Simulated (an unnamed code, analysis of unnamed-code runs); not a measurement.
# V_Br in LiBr (Fm-3m), charge +1

One charge state (+1) of a vacancy in LiBr (Fm-3m), run in a cell of 54 host atoms with 1 Br taken out.

Main program and level: unnamed code; plane-wave PAW DFT, PBE; relaxation and single points of a defect supercell at fixed charge in a uniform background.

**1. Starting point**

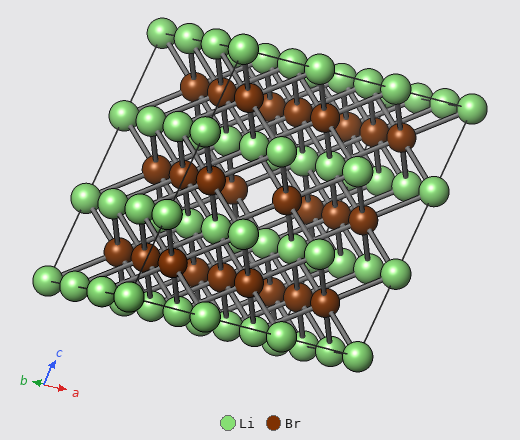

Start, viewed from a free direction; lithium green, bromine brown. Bonds to atoms that aren't drawn are left out. Some periodic images of atoms are drawn too.

The cell holds 53 atoms: 27 Li and 26 Br. Its edges and angles: a = 11.686 Å, b = 11.686 Å, c = 11.686 Å, α = 60.0°, β = 60.0°, γ = 60.0°. It derives from LiBr (space group Fm-3m). Nearest the centre at fractional (0.500, 0.500, 0.500): Li50 at 2.75 Å, Li46 at 2.75 Å, Li34 at 2.75 Å, Li32 at 2.75 Å, Li44 at 2.75 Å, Li28 at 2.75 Å, Br26 at 3.90 Å, Br31 at 3.90 Å. The cell carries charge +1.

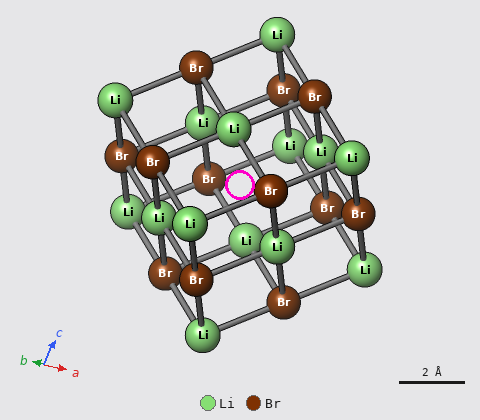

The atoms within 5 Å of the centre. A ring marks the centre wherever it is empty.

Structure file:

```xyz
53
Lattice="0.0000 8.2633 8.2633 8.2633 0.0000 8.2633 8.2633 8.2633 0.0000" Properties=species:S:1:pos:R:3 pbc="T T T"
Li    0.0000    0.0000    0.0000
Br    2.7544    2.7544    2.7544
Li    2.7544    2.7544    0.0000
Br    5.5089    5.5089    2.7544
Li    5.5089    5.5089    0.0000
Br    8.2633    8.2633    2.7544
Li    2.7544    0.0000    2.7544
Br    5.5089    2.7544    5.5089
Li    5.5089    2.7544    2.7544
Br    8.2633    5.5089    5.5089
Li    8.2633    5.5089    2.7544
Br   11.0178    8.2633    5.5089
Li    5.5089    0.0000    5.5089
Br    8.2633    2.7544    8.2633
Li    8.2633    2.7544    5.5089
Br   11.0178    5.5089    8.2633
Li   11.0178    5.5089    5.5089
Br   13.7722    8.2633    8.2633
Li    0.0000    2.7544    2.7544
Br    2.7544    5.5089    5.5089
Li    2.7544    5.5089    2.7544
Br    5.5089    8.2633    5.5089
Li    5.5089    8.2633    2.7544
Br    8.2633   11.0178    5.5089
Li    2.7544    2.7544    5.5089
Br    5.5089    5.5089    8.2633
Li    5.5089    5.5089    5.5089
Li    8.2633    8.2633    5.5089
Br   11.0178   11.0178    8.2633
Li    5.5089    2.7544    8.2633
Br    8.2633    5.5089   11.0178
Li    8.2633    5.5089    8.2633
Br   11.0178    8.2633   11.0178
Li   11.0178    8.2633    8.2633
Br   13.7722   11.0178   11.0178
Li    0.0000    5.5089    5.5089
Br    2.7544    8.2633    8.2633
Li    2.7544    8.2633    5.5089
Br    5.5089   11.0178    8.2633
Li    5.5089   11.0178    5.5089
Br    8.2633   13.7722    8.2633
Li    2.7544    5.5089    8.2633
Br    5.5089    8.2633   11.0178
Li    5.5089    8.2633    8.2633
Br    8.2633   11.0178   11.0178
Li    8.2633   11.0178    8.2633
Br   11.0178   13.7722   11.0178
Li    5.5089    5.5089   11.0178
Br    8.2633    8.2633   13.7722
Li    8.2633    8.2633   11.0178
Br   11.0178   11.0178   13.7722
Li   11.0178   11.0178   11.0178
Br   13.7722   13.7722   13.7722
```

The host's dielectric constants go in as inputs: 3.56 for the electrons alone, 12.63 with the ions, from a response run on this crystal (DFPT, PBEsol) at that run's own cell.

The cell's shortest repeat is 11.7 Å.

**2. Relaxing the atoms, PBE**

Each atom starts 0.05 Å or so off its site in a random direction: a symmetric start keeps its symmetry, and would miss off-centre moves and Jahn–Teller distortions. Forces are taken at the zone centre alone. The cell holds 1 electron fewer than the neutral one, with a uniform background that keeps it neutral on the whole.

The input, qp1.relax_smeared/input.yaml:

```yaml
crystal:
  lattice:
    - [0.0, 2.75444022, 2.75444022]
    - [2.75444022, 0.0, 2.75444022]
    - [2.75444022, 2.75444022, 0.0]
  atoms:
    - { symbol: Li, position: [0.0, 0.0, 0.0] }
    - { symbol: Br, position: [0.5, 0.5, 0.5] }
  supercell: [3, 3, 3]
  defects: [{ vacancy: 27 }]
total_charge: 1
basis:
  ecutwfc: 420
  xc_grid: 2
hamiltonian:
  xc: pbe
kpoints:
  mp_grid: { grid: [1, 1, 1] }
scf:
  occupations: { method: fermi_dirac, width: 0.01 }
  max_iter: 60
output:
  forces: true
  charged_corrections: { epsilon: 3.56, static_epsilon: 12.63 }
relax:
  f_tol: 0.01
  max_steps: 80
  random_displacement: { amplitude: 0.05, seed: 7 }
checkpoint:
  write: "../qp1.relax_smeared.run"
  compress: false
  write_wavefunctions: true
  write_every: 100000
```

Started as:

```console
dft run input.yaml --threads 4 --pin off --max-ram 7536MiB --backend cpu --events-out ev --progress --plain --runs-dir out
```

Numbers of over 12 decimals in the logs are rounded to 6 here.

The program printed:

```text
[... repeated set-up lines and file paths are left out, and long positions are rounded to six places ...]
Engine: dft, x86_64-unknown-linux-gnu
Pseudopotentials: kind: paw
Pseudopotential: Li, paw, valence charge 3, recommended cutoff 420 eV (normal), Li.paw
Pseudopotential: Br, paw, valence charge 7, recommended cutoff 420 eV (normal), Br.paw
Functional definition: PBE
  parameter kappa = 0.804
  parameter beta = 0.066725
  exchange = pbe_x(kappa = kappa, mu = beta*pi^2/3)
  correlation = pbe_c(beta = beta)
Crystal: 53 atoms, lattice volume = 1128.480 Å³
Basis set: ecut = 420 eV, 22123 PW (Γ), exchange–correlation on 160×160×160 points (8 copies of the dense FFT grid, shifted against one another)
Bands: 184, of which v1, the nominal top of the filled ones, is band 131 counted from 1 (130 counted from 0)
Symmetry: 1 space group operations
k-points: 1
Non-local potential: Li, projectors of the file, l = 0: 3, l = 1: 2, l = 2: 1
Non-local potential: Br, projectors of the file, l = 0: 2, l = 1: 2, l = 2: 2
PAW form: soft (Blöchl's): semilocal exchange-correlation on the pseudo side does not see the compensation charge
PAW one-centre angular grid: Li, 110 points (default); XC on 64 Gauss nodes
PAW one-centre angular grid: Br, 110 points (default); XC on 64 Gauss nodes
Initial density: superposition of atomic densities (neutral atoms scaled as one to the charged cell's electrons: chi_scale 0, normalization atom), corrected by the library's trained network
Initial wavefunctions: pseudopotential atomic-orbital guess
Functional: x = pbe(κ = 0.804, μ = 0.219515), c = pbe(β = 0.066725)
SCF iter   1: F=—  HF=-77972.078319 eV  |F-HF|=—  |Δ(HF+E_count)|=         —  Δρ=3.07e-3  dr2=3.56e-1  ethr=1.77e-3  ⟨swp⟩=9.0  Hψ=877  notcnv=0  defer=30
preconditioner: auto → Resta (q_TF=auto, 2.139 Å⁻¹)  ε∞=2.9  [insulator: Δε(μ)=3.261 eV  Ē_g=11.690 eV  σ=0.010 eV  W_gap=1.00  n_scr=168 (ndim 8)  ℏωp=15.9 eV  f_vac=0.001  D(μ)=0.00/eV (n_scr^D=0)  ε∞_Penn≈2.9]
SCF iter   2: F=—  HF=-77972.003732 eV  |F-HF|=—  |Δ(HF+E_count)|=   7.46e-2  Δρ=1.44e-3  dr2=8.75e-2  ethr=1.36e-4  ⟨swp⟩=3.0  Hψ=265  notcnv=0  defer=44
SCF iter   3: F=—  HF=-77971.998208 eV  |F-HF|=—  |Δ(HF+E_count)|=   5.52e-3  Δρ=4.57e-4  dr2=1.05e-2  ethr=3.34e-5  ⟨swp⟩=4.0  Hψ=240  notcnv=0  defer=44
SCF iter   4: F=—  HF=-77972.008492 eV  |F-HF|=—  |Δ(HF+E_count)|=   1.03e-2  Δρ=1.16e-4  dr2=4.52e-4  ethr=4.02e-6  ⟨swp⟩=4.0  Hψ=245  notcnv=0  defer=44
SCF iter   5: F=—  HF=-77972.010677 eV  |F-HF|=—  |Δ(HF+E_count)|=   2.18e-3  Δρ=3.98e-5  dr2=3.71e-5  ethr=1.72e-7  ⟨swp⟩=4.0  Hψ=270  notcnv=0  defer=44
SCF iter   6: F=-77972.010750 eV  HF=-77972.010748 eV  |F-HF|=2.54e-6  |Δ(HF+E_count)|=   7.11e-5  Δρ=8.62e-6  dr2=1.45e-6  ethr=9.54e-10  ⟨swp⟩=3.0  Hψ=643  notcnv=0
SCF 1 converged in 6 iterations: F = -77972.010750 eV  dr2 = 1.45e-6
  greatest PAW one-centre occupation: 1.000 electrons in one spin orbital (limit 2), on the Li atom at site 49 (counted from 0), in its partial waves of l = 0
relax step   1: F+E_penalty+E_count = -77972.01075043 eV  Δ(F+E_penalty+E_count) = +0.000e0 eV  max|allowed force component| = 7.218e-1 eV/Å  Δτ_max = 0.0000 Å  (6 SCF iters, dr2 threshold 2.50e-6 eV, accepted)
[... the SCF cycles and remarks between the steps are left out from here to the last step ...]
relax step   2: F+E_penalty+E_count = -77972.80308204 eV  Δ(F+E_penalty+E_count) = -7.923e-1 eV  max|allowed force component| = 2.447e-1 eV/Å  Δτ_max = 0.1950 Å  (6 SCF iters, dr2 threshold 3.26e-5 eV, accepted)
relax step   3: F+E_penalty+E_count = -77972.91390436 eV  Δ(F+E_penalty+E_count) = -1.108e-1 eV  max|allowed force component| = 1.033e-1 eV/Å  Δτ_max = 0.2000 Å  (6 SCF iters, dr2 threshold 3.74e-6 eV, accepted)
relax step   4: F+E_penalty+E_count = -77972.93313768 eV  Δ(F+E_penalty+E_count) = -1.923e-2 eV  max|allowed force component| = 5.252e-3 eV/Å  Δτ_max = 0.0570 Å  (5 SCF iters, dr2 threshold 1.23e-6 eV, accepted)
iter 1 solved again at ethr=2.21e-10 eV; its pass at ethr=3.10e-3 eV (dr2=5.80e-7 eV) is discarded
SCF iter   1: F=—  HF=-77972.933259 eV  |F-HF|=—  |Δ(HF+E_count)|=         —  Δρ=4.73e-6  dr2=5.82e-7  ethr=2.21e-10  ⟨swp⟩=1.0  Hψ=510  notcnv=0  defer=44
SCF iter   2: F=—  HF=-77972.933138 eV  |F-HF|=—  |Δ(HF+E_count)|=   1.21e-4  Δρ=2.51e-6  dr2=1.72e-7  ethr=2.21e-10  ⟨swp⟩=2.0  Hψ=271  notcnv=0  defer=44
SCF iter   3: F=-77972.933138 eV  HF=-77972.933138 eV  |F-HF|=2.20e-8  |Δ(HF+E_count)|=   3.26e-8  Δρ=9.21e-7  dr2=3.25e-8  ethr=3.82e-11  ⟨swp⟩=4.0  Hψ=480  notcnv=0
SCF 5 converged in 3 iterations: F = -77972.933138 eV  dr2 = 3.25e-8
relax step   5: F+E_penalty+E_count = -77972.93313783 eV  Δ(F+E_penalty+E_count) = -1.497e-7 eV  max|allowed force component| = 5.198e-3 eV/Å  Δτ_max = 0.0000 Å  (3 SCF iters, accepted)
NSCF: frozen V_eff on 1 k-points
the band table was solved once a step of the walk had ended and its energy, with any forces and stress, was formed, with the checks that follow a solve (1068 applications of the Hamiltonian). They found nothing against the state; [...]
SCF converged after 3 iterations
Free energy (F): -77972.933138 eV
Harris-Foulkes:  -77972.933138 eV  (|F-HF|=2.20e-8)
Internal energy: -77972.933138 eV  (E = F + TS)
E sigma→0 (E₀):  -77972.933138 eV
Fermi energy:    4.043519 eV
--- Per-component energies (eV) ---
  E_band       = -2792.927572
  E_kinetic    = 4067.762533
  E_local      = -8748.075578  (includes V_loc(G=0)·N_el)
  E_nonlocal   = 929.882933
  E_hartree    = 2343.112122
  E_xc         = -7180.897781
  E_vxc        = -3083.910845  (∫ρ·V_xc dr)
  E_paw        = -58978.311311  (= ΣΔE_a)
  E_vpaw       = -644.808300  (= ΣTr[D̂ρ^β])
  E_aug_tail   = 0.000130  (compensation charges beyond the density's cutoff)
  E_ewald      = -10406.406186
  E_smearing   = -0.000000  (= −TS)
  E_closure    = -0.000000  (closes the sum)
  E_deformation_potential = 10.277378  (in the stress; not in F)
  Σ components = -77972.933138   (vs F -77972.933138, Δ=0.00e0)
--- Forces (eV/Å), atoms counted from 1 ---
  atom   1  Li     0.00061828    -0.00053124    -0.00048130
  atom   2  Br     0.00051487    -0.00066395     0.00067630
  [... 13 atoms left out ...]
  atom  16  Br     0.00103016    -0.00037967     0.00057236
  [... 5 atoms left out ...]
  atom  22  Br     0.00036795    -0.00106012    -0.00023551
  [... 3 atoms left out ...]
  atom  26  Br     0.00134363     0.00065871    -0.00038648
  [... 1 atom left out ...]
  atom  28  Li    -0.00117128     0.00178020     0.00492587
  atom  29  Br     0.00016192     0.00065615    -0.00090208
  [... 2 atoms left out ...]
  atom  32  Li    -0.00289403     0.00462195    -0.00064447
  [... 1 atom left out ...]
  atom  34  Li    -0.00385526     0.00133839    -0.00014429
  [... 9 atoms left out ...]
  atom  44  Li     0.00519737    -0.00026362     0.00032828
  [... 1 atom left out ...]
  atom  46  Li     0.00116808    -0.00493056     0.00081690
  [... 3 atoms left out ...]
  atom  50  Li    -0.00170432    -0.00116171    -0.00501296
  [... 3 atoms left out ...]
  max |Σ_I F_I| component: 2.32e-5 eV/Å
--- Charged-cell corrections in eV (Makov–Payne, q = +1.000 e, ε = 12.630) ---
  F (periodic)     = -77972.933138  (uncorrected; the corrections below are reported, never added to it)
  E_corr1          = +0.158147  (monopole, q²α_M/2εL)
  F Makov-Payne    = -77972.774991  (F + E_corr1; no measured alignment; for a localised charge, not one spread in a band: unchecked)
  no potential alignment in this run, which stands beside a crystal: run the host's input off dft write-host-input, and read the two finished runs by dft place-levels (neither reads a slab, a wire or a sheet, whose cell leaves a vacuum)
--- Band table (eV) ---
  k-point 0: bands = ["-42.6327", "-42.6325", "-42.6323", "-42.6322", [... 176 left out ...] "10.5813", "10.6580", "10.6988", "10.6990"]
--- Relaxed structure (5 steps of the walk, 5 accepted, 0 SCFs on fresh bases) ---
  F+E_penalty+E_count = -77972.93313783 eV   max|allowed force component| = 5.198e-3 eV/Å
  atoms:
    - { symbol: Li, position: [-0.000572, 0.000364, -4.727567342594009e-5] }
    - { symbol: Br, position: [0.165705, 0.166669, 0.166538] }
    [... 13 atoms left out ...]
    - { symbol: Br, position: [0.172584, 0.827128, 0.500096] }
    [... 5 atoms left out ...]
    - { symbol: Br, position: [0.499375, 0.173671, 0.499997] }
    [... 3 atoms left out ...]
    - { symbol: Br, position: [0.499219, 0.500508, 0.172907] }
    [... 1 atom left out ...]
    - { symbol: Li, position: [0.313656, 0.315439, 0.685297] }
    - { symbol: Br, position: [0.499197, 0.500584, 0.826776] }
    [... 2 atoms left out ...]
    - { symbol: Li, position: [0.313775, 0.686068, 0.314929] }
    [... 1 atom left out ...]
    - { symbol: Li, position: [0.313934, 0.685836, 0.685196] }
    [... 9 atoms left out ...]
    - { symbol: Li, position: [0.684635, 0.315003, 0.314748] }
    [... 1 atom left out ...]
    - { symbol: Li, position: [0.684637, 0.314942, 0.685351] }
    [... 3 atoms left out ...]
    - { symbol: Li, position: [0.684557, 0.685847, 0.315040] }
    [... 3 atoms left out ...]
```

Run time: 14 s. Hardware: 4 threads of Intel Xeon Platinum 8488C (Sapphire Rapids), shared host; peak memory 1.1 GiB.

The steps of the relaxation:

| step | energy less that of the first step (eV) | largest force component (eV/Å) |
| --- | --- | --- |
| 1 | 0.0000 | 0.7218 |
| 2 | -0.7923 | 0.2447 |
| 3 | -0.9032 | 0.1033 |
| 4 | -0.9224 | 0.0053 |
| 5 | -0.9224 | 0.0052 |

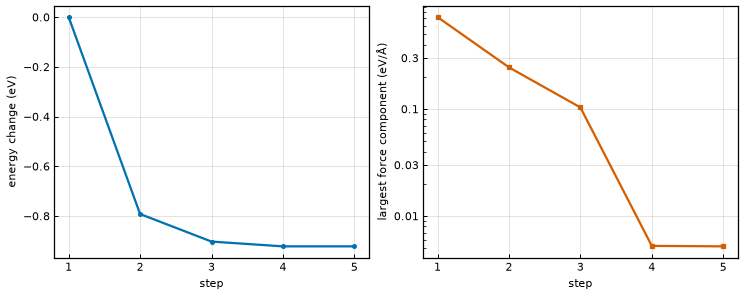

Energy and largest force along the relaxation.

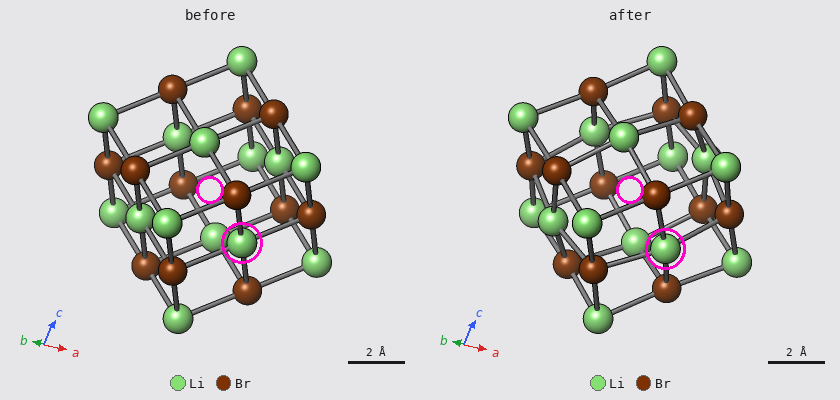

Before and after: the atoms that start within 5 Å of the centre. Li44, which moves most, is ringed if it is among them. A ring with no atom in it marks the empty centre.

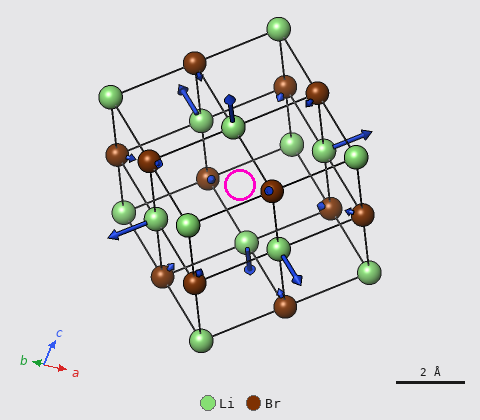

Displacements in the relaxation from the typed sites near the centre, exaggerated, the mean shift taken out; the longest in the cell stands for 0.31 Å. A ring marks the centre wherever it is empty.

The atoms that moved most (Å, from the sites as typed, ahead of the random displacement, the mean shift of all atoms taken out):

| atom | dx | dy | dz | length |
| --- | --- | --- | --- | --- |
| Li44 | -0.310 | 0.000 | -0.001 | 0.310 |
| Li50 | 0.003 | 0.002 | 0.309 | 0.309 |
| Li46 | -0.002 | 0.308 | -0.001 | 0.308 |
| Li28 | 0.002 | -0.003 | -0.308 | 0.308 |
| Li32 | 0.004 | -0.308 | 0.001 | 0.308 |
| Li34 | 0.307 | -0.002 | 0.000 | 0.307 |
| Br16 | -0.055 | 0.055 | 0.000 | 0.078 |
| Br29 | -0.054 | -0.055 | 0.000 | 0.077 |

The largest force component ends at 0.0052 eV/Å, within the tolerance of 0.01 eV/Å. The energy fell by 0.92 eV, counted from the randomly displaced start.

Neighbours of the ideal centre at the end:

| atom | distance (Å) |
| --- | --- |
| Li46 | 3.057 |
| Li44 | 3.059 |
| Li50 | 3.061 |
| Li28 | 3.065 |
| Li34 | 3.066 |
| Li32 | 3.068 |
| Br43 | 3.814 |
| Br45 | 3.815 |
| Br22 | 3.817 |
| Br29 | 3.817 |
| Br39 | 3.818 |
| Br24 | 3.819 |
| Br31 | 3.823 |
| Br26 | 3.824 |
| Br16 | 3.825 |
| Br33 | 3.826 |

(Continued in part 2 of 2.)

[Logs are printed without paths, hosts, clocks, repeated set-up lines and the standing remarks that a program may print on its own settings, such as how far it seeks lower states.]

[Hosts, paths, dates, database ids (printed as entryN), source tags and the programs' standing remarks are cut or masked in the printed files.]

[A defect's name tells the site on which it was built; relaxed atoms can leave that site.]

[For some hosts the program warned that the k-mesh of the response run may be too coarse for force constants and the static dielectric constant; such warnings are not shown here.]
